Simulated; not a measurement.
# GaP (F-43m): vibrational entropy S against temperature, fitted and tested on a withheld row

System: GaP (F-43m), 1 Ga and 1 P in the cell. Cell as run: a = 3.812, b = 3.812, c = 3.812 Å, angles 60.0, 60.0, 60.0°, 2 atoms. From the study “GaP (F-43m): from the cell to its phonons”.

Method: DFT LDA, scalar-relativistic, plane waves, PAW; PAW set soft_1. Settings shared by all rows: cutoff 420 eV, 12×12×12 k-mesh, 4×4×4 q-mesh, fixed occupations, PAW set soft 1. The program's warnings: phonon interpolation lacks quadrupole term. Without the field, the optical modes at Γ form one degenerate level at 365 cm⁻¹. With the macroscopic field of the longitudinal modes the top of the zone-centre spectrum lies at 395 cm⁻¹, against 365 cm⁻¹ without it. The tensors are the static, non-resonant ones, while 532 nm light (2.33 eV) lies above the computed gap.

Harmonic thermodynamic functions per atom, from the density of states. Interpolated from a 4×4×4 q mesh.

The table, with one value held back:

| temperature (K) | vibrational entropy S (J/mol-atom/K) |
| --- | --- |
| 0 | 0.00 |
| 50 | 2.16 |
| 100 | 7.43 |
| 200 | 17.74 |
| 300 | 25.97 |
| 400 | 32.41 |
| 500 | 37.63 |
| 600 | ? |
| 700 | 45.70 |
| 800 | 48.96 |
| 900 | 51.84 |
| 1000 | 54.43 |

**Question.** What vibrational entropy S should the row at temperature = 600 K hold? Fit a suitable law to the other rows.

**Law.** At high temperature the harmonic entropy is S = 3R [ln(T/θ₀) + 1] + b/T², with kθ₀ the geometric mean of ħω, so S − 3R ln T is a straight line in 1/T² (3R = 24.943 J/(mol K), T in K). Only rows from 300 K up are used. In symbols, S − 3R ln T = c0 + c1 (10⁴/T²), with vibrational entropy S in J/mol-atom/K.

**Fit.** Least squares on 7 rows: the means are 0.0388556 for 10⁴/T² and -117.416 for S − 3R ln T; the sums about the means are Sxx = 0.00819644 and Sxy = 0.127526. So c1 = Sxy/Sxx = 15.5587 and c0 = -117.416 − c1 × 0.0388556 = -118.021.

| temperature (K) | 10⁴/T² | S − 3R ln T | computed | fit | computed − fit |
| --- | --- | --- | --- | --- | --- |
| 300 | 0.11111 | -116.3017 | 25.97 | 25.979 | -0.009 |
| 400 | 0.0625 | -117.0375 | 32.41 | 32.399 | 0.011 |
| 500 | 0.04 | -117.3835 | 37.63 | 37.615 | 0.015 |
| 700 | 0.020408 | -117.7062 | 45.70 | 45.703 | -0.003 |
| 800 | 0.015625 | -117.7769 | 48.96 | 48.959 | 0.001 |
| 900 | 0.012346 | -117.8349 | 51.84 | 51.846 | -0.006 |
| 1000 | 0.01 | -117.8729 | 54.43 | 54.437 | -0.007 |

The intercept is 3R (1 − ln θ₀), so θ₀ = exp(1 − c0/3R) = 308 K, or 214 cm⁻¹.

**Prediction.** At temperature = 600 K, 10⁴/T² = 0.027778, the fit gives S − 3R ln T = -117.5888, so the law predicts 41.972 J/mol-atom/K. The computed value is 41.98 J/mol-atom/K, 0.008 above the prediction (under 0.1 % of it). The row lies between fitted rows, so this is an interpolation.

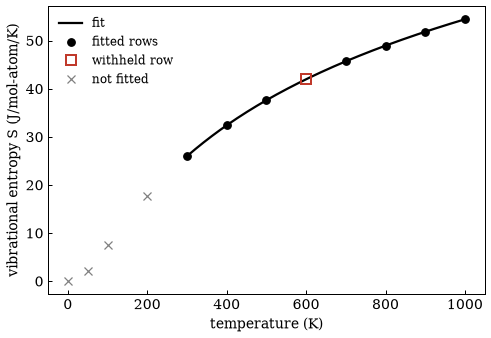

The rows, the fitted law and the withheld row.

Run time: 3.1 min on 4 threads of Arm Neoverse V1, shared host (DFPT phonons, LDA, GaP, 2 atoms, k-mesh 12×12×12, cutoff 420 eV, q-mesh 4×4×4).

[Hosts, paths, dates, database ids (printed as entryN), source tags and the programs' standing remarks are cut or masked in the printed files.]
